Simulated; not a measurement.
# C2H8ClNSi: inputs that go wrong

Aim: try 3 inputs for C2H8ClNSi as typed, read how each ends, and find what has to change.

Computed with an electronic-structure code, Gaussian basis. Level: the settings change from run to run.

## 1. The relaxed structure

An earlier PBE0-D4 in a triple-zeta def2 set relaxation fixed the geometry.

13 atoms, charge 0, spin multiplicity 1.

Atoms are counted from 1 here; the program's logs count them from 0.

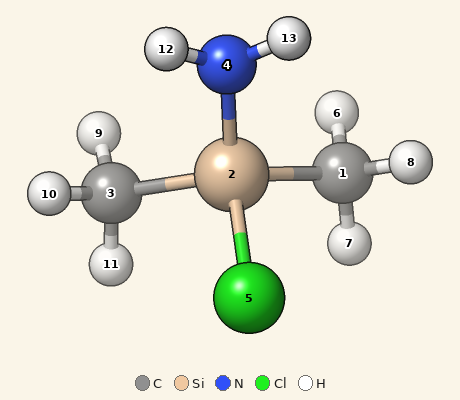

The structure; carbon grey, silicon light orange, nitrogen blue, chlorine green, hydrogen white; atoms are numbered from 1 in the order of the file.

## 2. Input 1

The input, in.yaml:

```yaml
crystal:
  periodic: [true, true, true]
  atoms:
    - {symbol: C, position_ang: [-1.670064, 0.063941, -0.397237]}
    - {symbol: Si, position_ang: [0.164794, 0.269255, -0.204942]}
    - {symbol: C, position_ang: [1.102103, -1.323870, -0.033876]}
    - {symbol: N, position_ang: [0.472403, 1.243163, 1.167069]}
    - {symbol: Cl, position_ang: [0.837443, 1.148377, -1.979449]}
    - {symbol: H, position_ang: [-2.091540, -0.446366, 0.472248]}
    - {symbol: H, position_ang: [-1.899876, -0.519574, -1.291085]}
    - {symbol: H, position_ang: [-2.161882, 1.034379, -0.499552]}
    - {symbol: H, position_ang: [0.761443, -1.876049, 0.845394]}
    - {symbol: H, position_ang: [2.173525, -1.136108, 0.070620]}
    - {symbol: H, position_ang: [0.960285, -1.950036, -0.917093]}
    - {symbol: H, position_ang: [1.420923, 1.361637, 1.487427]}
    - {symbol: H, position_ang: [-0.048958, 2.096454, 1.295276]}
basis:
  gaussian: {orbitals: x2c-TZVPPall}
total_charge: 1
magnetization: {spin_polarized: true, initial_magnetization: 1}
hamiltonian: {xc: {name: revPBE0}}
accuracy: high
```

Command:

```bash
$ dft run in.yaml --threads 4 --pin off --events-out ev --progress --plain --max-ram 10444MiB
```

What it wrote:

```text
Error: YAML parse error: error: line 2 column 3: crystal: missing field `lattice` (a structure is typed as `lattice` and `atoms`, a molecule's as `atoms` in Å alone, or read from a run's directory, `checkpoint`)
 --> <input>:2:3
  |
1 | crystal:
2 |   periodic: [true, true, true]
  |   ^ crystal: missing field `lattice` (a structure is typed as `lattice` and `atoms`, a molecule's as `atoms` in Å alone, or read from a run's directory, `checkpoint`)
3 |   atoms:
4 |     - {symbol: C, position_ang: [-1.670064, 0.063941, -0.397237]}
  |
```

Run time: 0.05 s. Hardware: 4 threads of Arm Neoverse V1, shared host.

What is wrong: Refused before any calculation. The molecule is marked periodic without a cell. It also asks for charge 1 and multiplicity 2, another species or state than the molecule above. Fix: set periodic to false, or give a lattice, and set charge and spin to those of the species named.

## 3. Input 2

The input, in.yaml:

```yaml
crystal:
  periodic: [false, false, false]
  atoms:
    - {symbol: C, position_ang: [-0.972239, 0.032114, -0.294421]}
    - {symbol: Si, position_ang: [0.082156, 0.159500, -0.163274]}
    - {symbol: C, position_ang: [0.776920, -0.820817, -0.054263]}
    - {symbol: N, position_ang: [0.330414, 0.847951, 0.820202]}
    - {symbol: Cl, position_ang: [0.584033, 0.820543, -1.393793]}
    - {symbol: H, position_ang: [-1.281476, -0.309578, 0.310143]}
    - {symbol: H, position_ang: [-1.347301, -0.366653, -0.884297]}
    - {symbol: H, position_ang: [-1.486816, 0.694582, -0.315007]}
    - {symbol: H, position_ang: [0.545217, -1.298299, 0.603160]}
    - {symbol: H, position_ang: [1.523892, -0.772941, 0.071611]}
    - {symbol: H, position_ang: [0.636149, -1.181501, -0.528759]}
    - {symbol: H, position_ang: [1.042392, 0.807153, 0.878989]}
    - {symbol: H, position_ang: [-0.035968, 1.249974, 0.947257]}
basis:
  gaussian: {orbitals: "6-31++G**"}
magnetization: {spin_polarized: true, initial_magnetization: 2}
hamiltonian: {xc: {name: B97M-V}}
```

Launched as before.

What it wrote:

```text
Functional definition: B97M-V
  name "B97M-V"
  cite "Mardirossian & Head-Gordon, J. Chem. Phys. 142, 074111 (2015) doi:10.1063/1.4907719"
  cite "Becke, J. Chem. Phys. 107, 8554 (1997) doi:10.1063/1.475007"
  cite "Vydrov & Van Voorhis, J. Chem. Phys. 133, 244103 (2010) doi:10.1063/1.3521275"
  # Of w^i u^j: cxij and so on, Table III.
  parameter cx00 = 1.000
  parameter cx01 = 1.308
  parameter cx02 = 1.901
  parameter cx10 = 0.416
  parameter cx11 = 3.070
  parameter css00 = 1.000
  parameter css02 = -1.855
  parameter css10 = -5.668
  parameter css32 = -20.497
  parameter css42 = -20.364
  parameter cos00 = 1.000
  parameter cos01 = 1.573
  parameter cos03 = -6.298
  parameter cos10 = 2.535
  parameter cos32 = -6.427
  parameter b = 6.0
  parameter c = 0.01
  gx(w, u) = cx00 + cx01*u + cx02*u^2 + (cx10 + cx11*u)*w
  gss(w, u) = css00 + css02*u^2 + css10*w + (css32*w^3 + css42*w^4)*u^2
  gos(w, u) = cos00 + cos01*u + cos03*u^3 + cos10*w + cos32*w^3*u^2
  exchange = spin_sum(e_x_unif_s*gx(b97_w, b97_u_x))
  correlation = spin_sum(e_c_pw_mod_same_spin*gss(b97_w, b97_u_same))
      + integral(e_c_pw_mod_opposite_spin*gos(b97_w_opposite, b97_u_opposite)) + vv10(b, c)
1563 factors; their error is unknown
mean field evaluation 1: about -23908.0125 eV, gradient 1.3e2 eV
mean field evaluation 2: about -23373.0192 eV, gradient 2.9e2 eV
mean field evaluation 4: about -23972.5836 eV, gradient 4.1e1 eV
mean field evaluation 8: about -23981.5642 eV, gradient 1.6e0 eV
mean field evaluation 16: about -23981.5415 eV, gradient 2.6e-2 eV
mean field evaluation 32: about -23979.9167 eV, gradient 1.6e0 eV
mean field evaluation 64: about -23981.0764 eV, gradient 1.6e0 eV
mean field -23981.54148572 eV, -881.3053943275 hartree, gradient 2.4e-5 eV, S^2 2.002517; 6 other end points of the search recorded, 0 dependent functions left out
reference -23981.54155156 eV, -881.3053967471 hartree; 30, 28 occupied and 121, 123 virtual orbitals, 1563 factors
Total energy: -23981.54155156 eV, -881.3053967471 hartree
```

It took 34 s on 4 threads of Arm Neoverse V1, shared host.

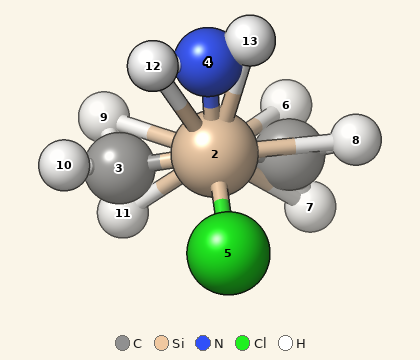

The geometry of this input.

Diagnosis: It ended without an error, which proves nothing about the input. The geometry is squeezed well below its size. The shortest distance is 0.56 Å (N4–H13), against 1.01 Å in the relaxed molecule. It also asks for charge 0 and multiplicity 3, another species or state than the molecule above. Its coordinates are also moved off the relaxed structure. Its energy is no property of the relaxed molecule. To mend it, use the relaxed coordinates, and set charge and spin to those of the species named.

## 4. Input 3

The input, in.yaml:

```yaml
crystal:
  periodic: [false, false, false]
  atoms:
    - {symbol: C, position_ang: [-1.169045, 0.038364, -0.278066]}
    - {symbol: Si, position_ang: [0.115356, 0.188479, -0.122965]}
    - {symbol: C, position_ang: [0.771472, -0.794322, -0.020326]}
    - {symbol: N, position_ang: [0.283442, 0.745898, 0.816948]}
    - {symbol: Cl, position_ang: [0.502466, 0.689026, -1.187670]}
    - {symbol: H, position_ang: [-1.254924, -0.312456, 0.330574]}
    - {symbol: H, position_ang: [-1.139925, -0.363702, -0.903759]}
    - {symbol: H, position_ang: [-1.297129, 0.620627, -0.349686]}
    - {symbol: H, position_ang: [0.456866, -1.125629, 0.507236]}
    - {symbol: H, position_ang: [1.521468, -0.681665, 0.049434]}
    - {symbol: H, position_ang: [0.576171, -1.365025, -0.550256]}
    - {symbol: H, position_ang: [0.994646, 0.816982, 1.041199]}
    - {symbol: H, position_ang: [-0.034270, 1.467518, 0.906693]}
basis:
  gaussian: {orbitals: def2-SVPD}
hamiltonian: {xc: {name: PBE-QIDH}}
```

The command is unchanged.

What it wrote:

```text
Functional definition: PBE-QIDH
  name "PBE-QIDH"
  cite "Brémond, Sancho-García, Pérez-Jiménez & Adamo, J. Chem. Phys. 141, 031101 (2014) doi:10.1063/1.4890314"
  cite "Perdew, Burke & Ernzerhof, Phys. Rev. Lett. 77, 3865 (1996) doi:10.1103/PhysRevLett.77.3865"
  parameter a = 3^(-1/3)
  parameter c = 1/3
  exchange = (1 - a)*pbe_x + a*exact_x
  correlation = (1 - c)*pbe_c + c*(mp2_os + mp2_ss)
1704 factors; integrals over basis functions are off by at most 3.1e-4 eV
mean field evaluation 1: about -23922.5119 eV, gradient 1.1e2 eV
mean field evaluation 2: about -23922.6298 eV, gradient 1.1e2 eV
mean field evaluation 4: about -23944.4814 eV, gradient 1.3e1 eV
mean field evaluation 8: about -23944.8102 eV, gradient 4.9e-1 eV
mean field evaluation 16: about -23944.8111 eV, gradient 9.9e-5 eV
mean field -23944.81106500 eV, -879.9555762627 hartree, gradient 5.7e-6 eV, S^2 0.000000; 0 other end points of the search recorded, 0 dependent functions left out
13 core orbitals not correlated: weight in the atoms' cores, before any rotation towards them, 0.997 or more for the frozen orbitals, at most 0.001 for the correlated occupied ones
reference -23944.81108189 eV, -879.9555768834 hartree; 16, 16 occupied and 146, 146 virtual orbitals, 1704 factors
second order -22.99025360 eV of doubles, -0.00000000 eV of singles
Total energy: -23952.47449975 eV, -880.2372022956 hartree
```

It took 5.5 s on 4 threads of Arm Neoverse V1, shared host.

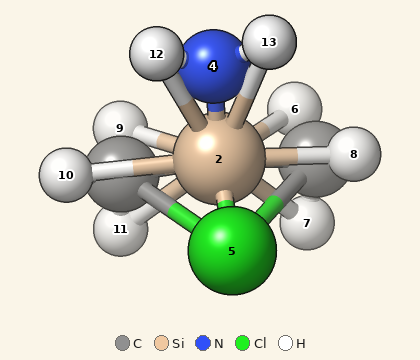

The geometry of this input.

What is wrong: It ended without an error, which proves nothing about the input. The geometry is squeezed well below its size. The shortest distance is 0.60 Å (C1–H8), against 1.01 Å in the relaxed molecule. Its energy is no property of the relaxed molecule. Cure: use the relaxed coordinates.

## 5. Summary

| input | level | ended | cause | time |
| --- | --- | --- | --- | --- |
| 1 | revPBE0/x2c-TZVPPall | refused | the molecule is marked periodic without a cell | 0.05 s |
| 2 | B97M-V/6-31++G** | converged | the geometry is squeezed well below its size | 34 s |
| 3 | PBE-QIDH/def2-SVPD | converged | the geometry is squeezed well below its size | 5.5 s |

**Reading.** 1 refused, 2 converged. A refusal costs next to no computing time. The dangerous case is the input that converges on a wrong geometry, charge, spin, basis or grid: often only a look at the input shows it.
